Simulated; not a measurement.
Single-point calculation, with input and output: K$_{2}$RbTiF$_{6}$

- system: K$_{2}$RbTiF$_{6}$ (I4/mmm, 10 atoms in the cell)
- method: DFT PBE+U, scalar-relativistic, plane waves, PAW, Ueff = 4 eV on Ti d, spin-polarised

The structure derives from a Materials Project entry. Figures and captions count atoms from 1; the log counts them from 0 in places.

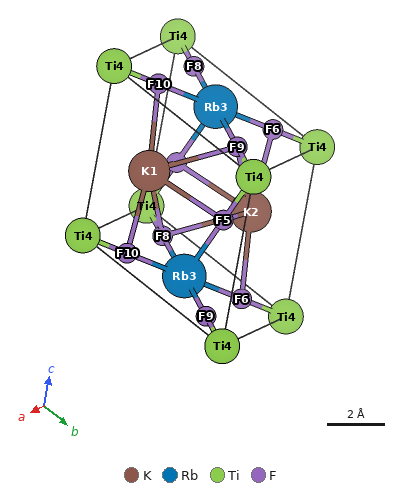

**Figure 1.** The structure (ball-and-stick view of the cell of the calculation, seen slightly off an axis; atoms are numbered from 1 in the order of the input). An atom can appear more than once, as a periodic image.

Summary:

| quantity | value |
| --- | --- |
| outcome | converged |
| space group (tolerance 0.01 Å) | I4/mmm (139) |
| electrons treated | 81 |
| free energy | −13703.7800 eV |
| Fermi energy | 5.911 eV |
| gap on the k-point mesh | 2.54 eV |
| net moment of the cell | 1.00 μB |
| integrated absolute moment | 1.07 μB |
| pressure | 2.80 GPa |
| largest force (length of the vector) | 0.387 eV/Å |
| hardware | 2 threads of Arm Neoverse N1, 98 GiB of memory available, shared host |
| wall time | 6.6 min (CPU time 13 min) |
| peak memory | 3 GiB |

Input:
```yaml
crystal:
  lattice:
    - [-3.2342706093, 3.2342706093, 4.4995076]
    - [3.2342706093, -3.2342706093, 4.4995076]
    - [3.2342706093, 3.2342706093, -4.4995076]
  atoms:
    - { symbol: K, position: [0.75, 0.25, 0.5] }
    - { symbol: K, position: [0.25, 0.75, 0.5] }
    - { symbol: Rb, position: [0.5, 0.5, 0.0] }
    - { symbol: Ti, position: [0.0, 0.0, 0.0], spin: 1.0 }
    - { symbol: F, position: [0.78203659, 0.78203659, 0.56407318] }
    - { symbol: F, position: [0.21796341, 0.78203659, 0.0] }
    - { symbol: F, position: [0.21796341, 0.21796341, 0.43592682] }
    - { symbol: F, position: [0.21364921, 0.21364921, 0.0] }
    - { symbol: F, position: [0.78635079, 0.78635079, 0.0] }
    - { symbol: F, position: [0.78203659, 0.21796341, 0.0] }
magnetization:
  spin_polarized: true
basis:
  ecutwfc: 420
  fft_grid_basis: typed
kpoints:
  mp_grid: { grid: [6, 6, 6] }
hamiltonian:
  xc: pbe
  hubbard: { sites: [{ species: Ti, l: d, u_eff: 4.0 }] }
  pseudopotentials: { kind: paw }
scf:
  occupations: { method: gaussian, width: 0.05 }
output:
  forces: true
  stress: true
  eigenvalues: true
  bader: true
  write_density: true
  volumetric_format: npy
  populations: true
  elf: true
```

Command:
```bash
dft run input.yaml --threads 2 --pin off --max-ram 4096MiB --backend cpu --events-out ev --progress --plain --runs-dir out
```

Output:
```
K: projections on atomic orbitals take those of the free atom [Ne] 3s2 3p6 4s1, of charge +0.00 (hamiltonian.pseudopotentials.projection_atoms); the dataset's partial waves leave at most 2.3e-7 of an orbital's norm unspanned inside its sphere
Rb: projections on atomic orbitals take those of the free atom [Ar 3d10] 4s2 4p6 5s1, of charge +0.00 (hamiltonian.pseudopotentials.projection_atoms); the dataset's partial waves leave at most 2.5e-6 of an orbital's norm unspanned inside its sphere
Ti: projections on atomic orbitals take those of the free atom [Ne] 3s2 3p6 3d2 4s2, of charge +0.00 (hamiltonian.pseudopotentials.projection_atoms); the dataset's partial waves leave at most 4.1e-7 of an orbital's norm unspanned inside its sphere
F: projections on atomic orbitals take those of the free atom [He] 2s2 2p5, of charge +0.00 (hamiltonian.pseudopotentials.projection_atoms); the dataset's partial waves leave at most 1.6e-8 of an orbital's norm unspanned inside its sphere
Engine: dft, aarch64-unknown-linux-gnu
Pseudopotentials: kind: paw
Pseudopotential: K, paw, valence charge 9, recommended cutoff 420 eV (normal), K.paw
Pseudopotential: Rb, paw, valence charge 9, recommended cutoff 420 eV (normal), Rb.paw
Pseudopotential: Ti, paw, valence charge 12, recommended cutoff 420 eV (normal), Ti.paw
Pseudopotential: F, paw, valence charge 7, recommended cutoff 420 eV (normal), F.paw
Functional definition: PBE
  parameter kappa = 0.804
  parameter beta = 0.06672455060314922
  exchange = pbe_x(kappa = kappa, mu = beta*pi^2/3)
  correlation = pbe_c(beta = beta)
Crystal: 10 atoms, lattice volume = 188.269 Å³
Basis set: ecut = 420 eV, 3695 PW (Γ), exchange–correlation on 90×90×90 points (8 copies of the dense FFT grid, shifted against one another)
Bands: 51, of which v1, the nominal top of the filled ones, is band 41 counted from 1 (40 counted from 0)
Symmetry: 16 space group operations
Space group: I4/mmm (ITA 139), of the structure as read, at distance tolerance 5.7e-5 Å
Magnetic group: BNS 139.531 (UNI 1191), of the structure as read, at distance tolerance 5.7e-5 Å
k-points: 30 of 216
Non-local potential: K, projectors of the file, l = 0: 3, l = 1: 2, l = 2: 2
Non-local potential: Rb, projectors of the file, l = 0: 3, l = 1: 2, l = 2: 2
Non-local potential: Ti, projectors of the file, l = 0: 3, l = 1: 2, l = 2: 3, l = 3: 1
Non-local potential: F, projectors of the file, l = 0: 2, l = 1: 2, l = 2: 1
PAW form: soft (Blöchl's): semilocal exchange-correlation on the pseudo side does not see the compensation charge
PAW one-centre angular grid: K, 110 points (default); XC on 64 Gauss nodes
PAW one-centre angular grid: Rb, 110 points (default); XC on 64 Gauss nodes
PAW one-centre angular grid: Ti, 590 points (default); XC on 64 Gauss nodes
PAW one-centre angular grid: F, 110 points (default); XC on 64 Gauss nodes
Initial density: superposition of atomic densities (chi_scale 0.1, normalization cell, long waves kept (reshape's long-wave potential 0.03 eV rms))
Starting moments: Σ|m| = 1 μB on 1 of 10 sites
Initial wavefunctions: pseudopotential atomic-orbital guess
Functional: x = pbe(κ = 0.804, μ = 0.2195149727645171), c = pbe(β = 0.06672455060314922)
SCF iter   1: F=—  HF=-13711.839740 eV  |F-HF|=—  |Δ(HF+E_count)|=         —  Δρ=7.44e-2 (↑7.44e-2 ↓6.76e-2)  dr2=3.44e1  dr2_m=8.80e-2  M=1.000 μB ∫|m|=1.390 μB  β_m=1.00  ethr=3.10e-3  ⟨swp⟩=8.9  Hψ=14896  notcnv=0  defer=8
preconditioner: auto → Kerker (q_TF=auto, 2.371 Å⁻¹)  [metal: Δε(μ)=0.009 eV  Ē_g=10.839 eV  σ=0.050 eV  W_gap=0.10  n_scr=50 (ndim 8)  ℏωp=20.1 eV  f_vac=0.005  D(μ)=9.12/eV (n_scr^D=64)]
spin=Collinear: Kerker preconditioning applied to the charge; magnetization (m = ρ↑ − ρ↓) channel mixes plain (no charge-response kernel on spin).
SCF iter   2: F=—  HF=-13705.460740 eV  |F-HF|=—  |Δ(HF+E_count)|=    6.38e0  Δρ=2.78e-2 (↑2.78e-2 ↓2.50e-2)  dr2=7.28e0  dr2_m=9.69e-2  M=0.933 μB ∫|m|=1.187 μB  β_m=0.30  ethr=3.10e-3  ⟨swp⟩=3.6  Hψ=6712  notcnv=0  defer=258
SCF iter   3: F=—  HF=-13704.425992 eV  |F-HF|=—  |Δ(HF+E_count)|=    1.03e0  Δρ=1.82e-2 (↑1.82e-2 ↓1.37e-2)  dr2=3.11e0  dr2_m=6.79e-2  M=0.999 μB ∫|m|=1.179 μB  β_m=0.30  ethr=3.10e-3  ⟨swp⟩=3.5  Hψ=5458  notcnv=0  defer=292
SCF iter   4: F=—  HF=-13703.596537 eV  |F-HF|=—  |Δ(HF+E_count)|=   8.29e-1  Δρ=1.00e-2 (↑1.00e-2 ↓8.99e-3)  dr2=7.26e-1  dr2_m=3.69e-2  M=1.000 μB ∫|m|=1.143 μB  β_m=0.30  ethr=3.10e-3  ⟨swp⟩=4.0  Hψ=6175  notcnv=0  defer=298
SCF iter   5: F=—  HF=-13703.632694 eV  |F-HF|=—  |Δ(HF+E_count)|=   3.62e-2  Δρ=7.51e-3 (↑6.43e-3 ↓7.51e-3)  dr2=3.40e-1  dr2_m=1.98e-2  M=1.000 μB ∫|m|=1.132 μB  β_m=0.30  ethr=8.96e-4  ⟨swp⟩=4.5  Hψ=5524  notcnv=0  defer=301
SCF iter   6: F=—  HF=-13703.691543 eV  |F-HF|=—  |Δ(HF+E_count)|=   5.88e-2  Δρ=4.46e-3 (↑3.06e-3 ↓4.46e-3)  dr2=4.71e-2  dr2_m=1.13e-2  M=1.000 μB ∫|m|=1.126 μB  β_m=1.00  ethr=4.20e-4  ⟨swp⟩=4.5  Hψ=5285  notcnv=0  defer=292
SCF iter   7: F=—  HF=-13703.733169 eV  |F-HF|=—  |Δ(HF+E_count)|=   4.16e-2  Δρ=1.51e-3 (↑1.42e-3 ↓1.51e-3)  dr2=1.34e-2  dr2_m=2.04e-4  M=1.000 μB ∫|m|=1.111 μB  β_m=0.30  ethr=5.82e-5  ⟨swp⟩=2.7  Hψ=6050  notcnv=0  defer=280
SCF iter   8: F=—  HF=-13703.759475 eV  |F-HF|=—  |Δ(HF+E_count)|=   2.63e-2  Δρ=1.29e-3 (↑1.29e-3 ↓8.21e-4)  dr2=5.08e-3  dr2_m=2.58e-4  M=1.000 μB ∫|m|=1.105 μB  β_m=0.30  ethr=1.65e-5  ⟨swp⟩=2.2  Hψ=5575  notcnv=0  defer=280
Mixer restart at iter 8: flushing history
spin-set hold released at iteration 8 (site moments contracting): the magnetisation degrees of freedom join the quasi-Newton model from the next iteration; the mixer history was flushed
SCF iter   9: F=—  HF=-13703.769196 eV  |F-HF|=—  |Δ(HF+E_count)|=   9.72e-3  Δρ=7.81e-4 (↑7.81e-4 ↓4.46e-4)  dr2=2.13e-3  dr2_m=1.80e-4  M=1.000 μB ∫|m|=1.100 μB  β_m=0.62  ethr=6.28e-6  ⟨swp⟩=2.2  Hψ=4208  notcnv=0  defer=280
SCF iter  10: F=—  HF=-13703.779866 eV  |F-HF|=—  |Δ(HF+E_count)|=   1.07e-2  Δρ=3.68e-4 (↑3.68e-4 ↓1.71e-4)  dr2=7.26e-4  dr2_m=3.81e-5  M=1.000 μB ∫|m|=1.089 μB  β_m=0.62  ethr=2.63e-6  ⟨swp⟩=2.2  Hψ=5801  notcnv=0  defer=281
SCF iter  11: F=—  HF=-13703.779974 eV  |F-HF|=—  |Δ(HF+E_count)|=   1.08e-4  Δρ=1.32e-4 (↑1.17e-4 ↓1.32e-4)  dr2=2.88e-4  dr2_m=9.23e-6  M=1.000 μB ∫|m|=1.087 μB  β_m=0.81  ethr=8.96e-7  ⟨swp⟩=2.4  Hψ=4020  notcnv=0  defer=281
SCF iter  12: F=—  HF=-13703.779993 eV  |F-HF|=—  |Δ(HF+E_count)|=   1.92e-5  Δρ=4.47e-5 (↑4.47e-5 ↓4.07e-5)  dr2=3.68e-5  dr2_m=9.41e-7  M=1.000 μB ∫|m|=1.085 μB  β_m=0.90  ethr=3.55e-7  ⟨swp⟩=2.0  Hψ=3955  notcnv=0  defer=281
SCF iter  13: F=—  HF=-13703.779987 eV  |F-HF|=—  |Δ(HF+E_count)|=   6.72e-6  Δρ=2.34e-5 (↑2.34e-5 ↓2.04e-5)  dr2=6.02e-6  dr2_m=1.98e-7  M=1.000 μB ∫|m|=1.085 μB  β_m=0.95  ethr=4.55e-8  ⟨swp⟩=2.2  Hψ=4454  notcnv=0  defer=281
SCF iter  14: F=—  HF=-13703.779985 eV  |F-HF|=—  |Δ(HF+E_count)|=   1.51e-6  Δρ=1.37e-5 (↑1.34e-5 ↓1.37e-5)  dr2=1.33e-6  dr2_m=1.16e-8  M=1.000 μB ∫|m|=1.085 μB  β_m=0.93  ethr=7.43e-9  ⟨swp⟩=2.0  Hψ=4698  notcnv=0  defer=281
SCF iter  15: F=—  HF=-13703.779985 eV  |F-HF|=—  |Δ(HF+E_count)|=   1.05e-7  Δρ=8.63e-6 (↑8.63e-6 ↓8.25e-6)  dr2=3.98e-7  dr2_m=8.28e-10  M=1.000 μB ∫|m|=1.085 μB  β_m=0.87  ethr=1.64e-9  ⟨swp⟩=2.0  Hψ=4789  notcnv=0  defer=281
SCF iter  16: F=-13703.779985 eV  HF=-13703.779985 eV  |F-HF|=1.52e-8  |Δ(HF+E_count)|=   6.35e-9  Δρ=2.37e-6 (↑2.36e-6 ↓2.37e-6)  dr2=5.83e-8  dr2_m=1.38e-9  M=1.000 μB ∫|m|=1.085 μB  ethr=1.23e-10  ⟨swp⟩=13.1  Hψ=16438  notcnv=0
SCF 1 converged in 16 iterations: F = -13703.779985 eV  dr2 = 5.83e-8
  greatest PAW one-centre occupation: 0.999 electrons in one spin orbital (limit 2), on the Ti atom at site 3 (counted from 0), in its partial waves of l = 0
Symmetry: 4 space group operations
k-points: 68 of 216
Initial density: read from a saved state, or passed on in memory by an earlier SCF of this step, an earlier step, the calling program or the single point that the run made first
Starting moments: Σ|m| = 1 μB on 1 of 10 sites; this step starts from the density that it was given
Initial wavefunctions: those read from a saved state, or passed on in memory by an earlier step or the calling program
iter 1 solved again at ethr=7.20e-11 eV; its pass at ethr=1.23e-6 eV (dr2=5.83e-8 eV) is discarded
SCF iter   1: F=—  HF=-13703.779985 eV  |F-HF|=—  |Δ(HF+E_count)|=         —  Δρ=2.37e-6 (↑2.36e-6 ↓2.37e-6)  dr2=5.83e-8  dr2_m=1.38e-9  M=1.000 μB ∫|m|=1.085 μB  ethr=7.20e-11  ⟨swp⟩=1.0  Hψ=30616  notcnv=0
preconditioner: auto → Resta (q_TF=auto, 2.371 Å⁻¹)  ε∞=3.2  [insulator: Δε(μ)=2.543 eV  Ē_g=15.024 eV  σ=0.050 eV  W_gap=1.00  n_scr=50 (ndim 8)  ℏωp=22.2 eV  f_vac=0.173  D(μ)=0.00/eV (n_scr^D=0)  ε∞_Penn≈3.2]
spin=Collinear: Resta preconditioning applied to the charge; magnetization (m = ρ↑ − ρ↓) channel mixes plain (no charge-response kernel on spin).
SCF iter   2: F=—  HF=-13703.779988 eV  |F-HF|=—  |Δ(HF+E_count)|=   2.55e-6  Δρ=3.48e-5 (↑3.48e-5 ↓3.06e-5)  dr2=8.88e-6  dr2_m=2.41e-8  M=1.000 μB ∫|m|=1.085 μB  ethr=1.23e-6  ⟨swp⟩=1.0  Hψ=18894  notcnv=0
SCF iter   3: F=—  HF=-13703.779985 eV  |F-HF|=—  |Δ(HF+E_count)|=   2.57e-6  Δρ=4.88e-6 (↑4.76e-6 ↓4.88e-6)  dr2=8.43e-8  dr2_m=2.37e-9  M=1.000 μB ∫|m|=1.085 μB  ethr=1.23e-10  ⟨swp⟩=2.0  Hψ=19925  notcnv=0
SCF iter   4: F=-13703.779985 eV  HF=-13703.779985 eV  |F-HF|=3.13e-10  |Δ(HF+E_count)|=   5.14e-8  Δρ=2.84e-7 (↑2.84e-7 ↓2.83e-7)  dr2=4.99e-10  dr2_m=1.14e-11  M=1.000 μB ∫|m|=1.085 μB  ethr=1.23e-10  ⟨swp⟩=1.0  Hψ=15313  notcnv=0
an SCF along what the orbitals of the run's state read of its open shells (or to have them read: on a GPU, or by another smearing), with 12 of the crystal's symmetry operations given up (68 k-points in place of 30), reached no lower state that the run goes on to. This is no proof of a minimum
SCF converged after 16 iterations
Magnetization: 1.0000 μB (41.0000 up, 40.0000 down)
Absolute magnetization: 1.0740 μB (∫|ρ↑−ρ↓|, with the PAW one-centre terms)
Spin contamination: 0.0016 ħ² per cell (⟨S²⟩ above its minimum at these occupations)
Per-site moments (μB) at R_I (Å): [(0.00031139756643369865, 1.3288349227719725), (0.0003113975664335337, 1.3288349227719725), (-0.0003089706576495834, 1.0629609835935783), (0.6979928059279192, 0.7930859014064218), (0.008081081023843898, 0.8224867197403627), (0.008081081023843969, 0.8224867197403625), (0.008081081023843945, 0.8224867197403625), (-0.007972534510072706, 0.7930859014064218), (-0.007972534510072694, 0.7930859014064219), (0.008081081023843905, 0.8224867197403625)]
Free energy (F): -13703.779985 eV
Harris-Foulkes:  -13703.779985 eV  (|F-HF|=1.52e-8)
Internal energy: -13703.779985 eV  (E = F + TS)
E sigma→0 (E₀):  -13703.779985 eV
Fermi energy:    5.910688 eV
--- Per-component energies (eV) ---
  E_band       = -771.832714
  E_kinetic    = 2216.377414
  E_local      = -7316.997864  (includes V_loc(G=0)·N_el)
  E_nonlocal   = 645.883442
  E_hartree    = 2775.203671
  E_xc         = -981.603627
  E_vxc        = -1207.756298  (∫ρ·V_xc dr)
  E_hubbard    = 1.971940  (on-site DFT+U / exact-exchange correction)
  E_vhub       = -0.326002  (the Hubbard potential's part of the band-sum identity)
  E_paw        = -6431.267768  (= ΣΔE_a)
  E_vpaw       = -659.423804  (= ΣTr[D̂ρ^β])
  E_aug_tail   = 0.012625  (compensation charges beyond the density's cutoff)
  E_ewald      = -4613.359817
  E_smearing   = -0.000000  (= −TS)
  E_closure    = 0.000000  (closes the sum)
  Σ components = -13703.779985   (vs F -13703.779985, Δ=0.00e0)
--- Forces (eV/Å), atoms counted from 1 ---
  atom   1  K      0.00000000    -0.00000000     0.00000000
  atom   2  K     -0.00000000    -0.00000000    -0.00000000
  atom   3  Rb     0.00000000     0.00000000     0.00000000
  atom   4  Ti    -0.00000000    -0.00000000     0.00000000
  atom   5  F     -0.21725075    -0.21725075     0.00000000
  atom   6  F     -0.21725075     0.21725075     0.00000000
  atom   7  F      0.21725075     0.21725075     0.00000000
  atom   8  F     -0.00000000    -0.00000000     0.38724499
  atom   9  F      0.00000000    -0.00000000    -0.38724499
  atom  10  F      0.21725075    -0.21725075    -0.00000000
  max |Σ_I F_I| component: 2.78e-17 eV/Å
--- Stress (GPa, compression-positive) ---
        2.744599       0.000000       0.000000
        0.000000       2.744599      -0.000000
        0.000000      -0.000000       2.912002
  P = ⅓ Tr σ = 2.8004 GPa (28.004 kbar)
--- Band table (eV; the first three rows and the last of 60) ---
  k-point 0 ↑: bands = ["-53.0062", "-29.6639", "-29.1738", "-29.1738", "-25.8500", "-25.8430", "-20.7504", "-18.6409", "-18.3627", "-18.0938", "-17.9604", "-17.8886", "-17.8886", "-9.3439", "-9.3439", "-9.3360", "-9.3091", "-9.3091", "-9.2871", "-5.0759", "-5.0143", "-5.0143", "-1.2887", "-0.8132", "-0.7358", "-0.6243", "-0.6243", "-0.4482", "-0.0506", "-0.0506", "0.0332", "0.6024", "0.6024", "0.7387", "0.7633", "0.9681", "0.9681", "1.0549", "1.0549", "1.2360", "4.5464", "7.1814", "7.8630", "7.8630", "9.4662", "9.8888", "10.3171", "10.4603", "10.8625", "10.9363", "10.9363"]
  k-point 1 ↑: bands = ["-53.0062", "-29.6639", "-29.1738", "-29.1738", "-25.8494", "-25.8430", "-20.7480", "-18.6483", "-18.3634", "-18.1179", "-17.9636", "-17.8894", "-17.8558", "-9.3422", "-9.3327", "-9.3311", "-9.3130", "-9.3071", "-9.2849", "-5.0742", "-5.0396", "-5.0129", "-1.2842", "-0.7661", "-0.6532", "-0.6493", "-0.5812", "-0.3253", "-0.0651", "-0.0572", "0.0178", "0.5022", "0.5746", "0.7240", "0.7450", "0.7738", "0.9585", "1.0237", "1.0520", "1.1968", "4.5755", "7.5174", "7.8691", "7.9127", "9.5045", "9.9901", "10.4110", "10.5112", "10.7159", "10.8951", "10.9519"]
  k-point 2 ↑: bands = ["-53.0062", "-29.6639", "-29.1739", "-29.1738", "-25.8480", "-25.8429", "-20.7440", "-18.6613", "-18.3648", "-18.1287", "-17.9501", "-17.8911", "-17.8515", "-9.3389", "-9.3256", "-9.3208", "-9.3054", "-9.3034", "-9.2804", "-5.0707", "-5.0361", "-5.0098", "-1.2832", "-0.7104", "-0.6760", "-0.6406", "-0.4911", "-0.3278", "-0.1661", "-0.0947", "-0.0163", "0.4795", "0.5428", "0.7039", "0.7296", "0.7553", "0.9311", "0.9524", "1.0462", "1.0917", "4.6212", "7.8705", "7.9966", "8.3580", "9.5068", "9.9571", "10.1969", "10.4641", "10.6608", "10.9374", "11.1718"]
  k-point 29 ↓: bands = ["-52.1257", "-29.3985", "-28.0054", "-28.0054", "-25.8467", "-25.8431", "-20.7413", "-18.6854", "-18.3713", "-18.0498", "-17.9469", "-17.8586", "-17.8586", "-9.3356", "-9.3356", "-9.3088", "-9.2989", "-9.2989", "-9.2715", "-5.0717", "-5.0046", "-5.0046", "-1.2429", "-0.6821", "-0.4208", "-0.4125", "-0.4125", "-0.2856", "-0.1260", "-0.1260", "-0.1114", "0.6167", "0.6167", "0.6547", "0.6681", "0.8298", "0.8298", "0.9861", "0.9861", "1.2703", "8.5768", "8.5768", "9.2076", "9.5138", "9.5334", "10.2344", "10.3967", "10.4099", "10.8380", "10.9505", "11.4407"]
Occupation matrices written to [file]
--- Löwdin populations: 10 sites ---
  site symbol       q [e]    m [muB]
     0      K      8.1574     0.0024
     1      K      8.1574     0.0024
     2     Rb      8.1051    -0.0004
     3     Ti     10.4418     0.9642
     4      F      7.6543     0.0091
     5      F      7.6543     0.0091
     6      F      7.6543     0.0091
     7      F      7.6139    -0.0092
     8      F      7.6139    -0.0092
     9      F      7.6543     0.0091
  spilling = 0.003619 (of n_electrons = 81.000000)
--- Bader charges: 10 sites ---
  site symbol  charge [e]  shift [e]    m [muB]
     0      K      0.9178     0.0000     0.0008
     1      K      0.9178     0.0000     0.0008
     2     Rb      0.8791     0.0000     0.0004
     3     Ti      2.1860     0.0024     0.9049
     4      F     -0.8239     0.0003     0.0246
     5      F     -0.8239     0.0003     0.0246
     6      F     -0.8239     0.0003     0.0246
     7      F     -0.8026     0.0005    -0.0027
     8      F     -0.8026     0.0005    -0.0027
     9      F     -0.8239     0.0003     0.0246
  estimated error of the sums over rays = 2.6e-4 e
```

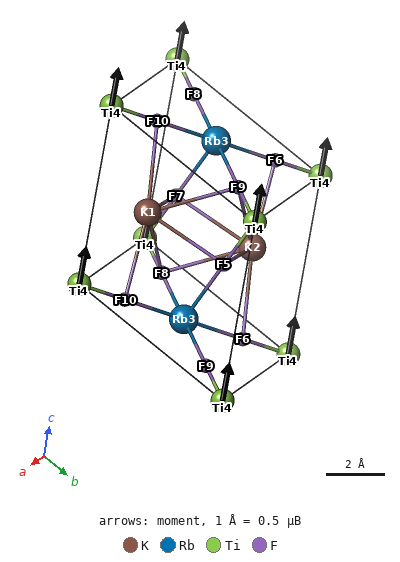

**Figure 2.** Magnetic moments of the sites as black arrows (ball-and-stick view of the cell of the calculation, seen slightly off an axis; atoms are numbered from 1 in the order of the input); small moments hardly show. The run is collinear, so the axis drawn is arbitrary. Site moments: Ti4 (0.70 μB). They are counted near the atoms and needn't add up to the moment of the cell.

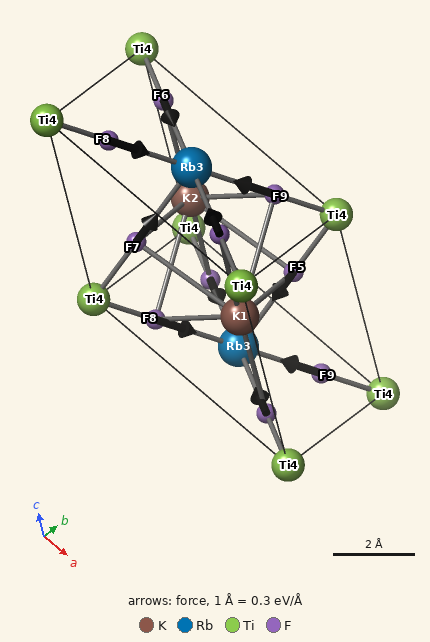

**Figure 3.** Forces on the atoms as black arrows (ball-and-stick view of the cell of the calculation, seen slightly off an axis; atoms are numbered from 1 in the order of the input). The largest act on F8, F9 (0.39 eV/Å); F5, F6, F7, F10 (0.31 eV/Å). The geometry is not a stationary point of this energy.
